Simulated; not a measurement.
# Mg (P6_3/mmc, 2 atoms in the cell): free strain along c against strain, fitted and tested on a withheld row

System: Mg (P6_3/mmc, 2 atoms in the cell), 2 Mg in the cell. From the study “Mg (P6_3/mmc, 2 atoms in the cell): modes against biaxial strain in the (0001) plane, that of a and b”.

Method: DFT PBEsol, scalar-relativistic, plane waves, PAW; PAW set soft_1. Settings shared by all rows: cutoff 420 eV, 15×15×8 k-mesh. The PAW files were made for PBE; the program adapts parts of them to the functional of the run, but their partial waves stay those of PBE, an approximation that was not tested in this session. Only the zone centre was solved, so an instability at another wavevector cannot show here.

Stress is positive in compression; energies are extrapolated to zero smearing, and E0 is that at rest; the edges not held and the atoms are relaxed in each cell; all runs use 15×15×8 k points and Methfessel-Paxton smearing of 0.2 eV.

The table, with one value held back:

```csv
strain (%),free strain along c (%)
-4,2.908
-3,2.011
-2,1.206
-1,?
0,0.000
1,-0.465
2,-0.813
3,-1.136
4,-1.542
```

Choose a law, fit it, and give the withheld free strain along c (strain = -1 %).

**Law.** A free edge answers a strain in proportion at first, so a cubic holds the ratio and its change. In symbols, y = c0 + c1 x + c2 x² + c3 x³, both in %, with free strain along c in %.

**Fit.** Least squares on 8 rows gives c0 = 0.015721, c1 = -0.48997, c2 = 0.043005 and c3 = -0.0040942.

```csv
strain (%),computed,fit,computed − fit
-4,2.908,2.9257,-0.0177
-3,2.011,1.9832,0.0278
-2,1.206,1.2004,0.0056
0,0.000,0.0157,-0.0157
1,-0.465,-0.4353,-0.0297
2,-0.813,-0.8250,0.0120
3,-1.136,-1.1777,0.0417
4,-1.542,-1.5181,-0.0239
```

At zero strain the ratio is −c1 = 0.49, the biaxial relaxation ratio of this plane.

**Prediction.** At strain = -1 % the law predicts 0.5528 %. The computed value is 0.546 %, 0.0068 below the prediction. The row lies between fitted rows, so this is an interpolation. The miss is smaller than the rms residual of the fit, 0.0242.

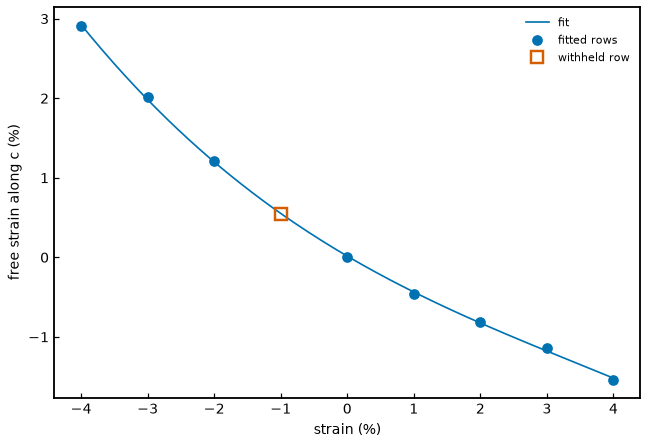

The rows, the fitted law and the withheld row.

Measured cost of this study's runs, whether or not they are used above (PBEsol, Mg, 2 atoms, k-mesh 15×15×8, cutoff 420 eV), all on 4 threads of Intel Xeon Platinum 8488C (Sapphire Rapids), shared host:

| run | runs | wall time |
| --- | --- | --- |
| cell relaxation | 10 | 3 to 4.2 s each |
| DFPT phonons | 9 | 8.2 to 9.8 s each |

[Logs are printed without paths, hosts, clocks, repeated set-up lines and the standing remarks that a program may print on its own settings, such as how far it seeks lower states.]

[Hosts, paths, dates, database ids (printed as entryN), source tags and the programs' standing remarks are cut or masked in the printed files.]
